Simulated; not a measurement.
Here is a crystal structure:

```xyz
4
Lattice="3.8493 0.0000 0.0000 0.0000 3.8493 0.0000 0.0000 0.0000 3.8493" Properties=species:S:1:pos:R:3 pbc="T T T"
Al    0.0000    0.0000    0.0000
Al    0.0000    1.9247    1.9247
Al    1.9247    0.0000    1.9247
Al    1.9247    1.9247    0.0000
```

What would you see if this were drawn?

Answer. The element is aluminium. Its lattice is face-centred cubic, its space group Fm-3m (No. 225). The arrangement is known as face-centred cubic (Cu type). The cell holds four atoms. Each Al atom is coordinated by twelve Al in a cuboctahedral arrangement at 2.72 Å. The bonds build a three-dimensional framework.

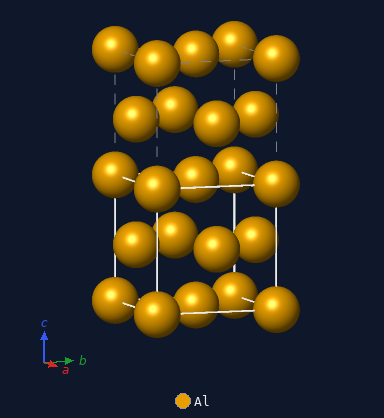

We look at a spheres-only model of the crystal slightly off an axis. The picture spans 1×1×2 cells, one conventional unit cell being drawn with solid lines.

The initial geometry was a structure as deposited in the Crystallography Open Database. It was relaxed with DFT LDA, scalar-relativistic, plane waves, PAW under a constraint or pressure on the cell, so some stress remains.

At this level of theory the cell isn't at rest (compressed, at 11 GPa), so its distances can differ from those at equilibrium, the more so the softer the solid.

Run time: the LDA cell relaxation behind this took 12 s on one thread of AMD EPYC 7R43 (Zen 3), with a peak memory of 0.35 GiB. Launch command: `dft run input.yaml --threads 1 --pin off --max-ram 3072MiB --backend cpu --events-out ev --progress --plain --runs-dir out`. The host was shared, and the program was a development build.
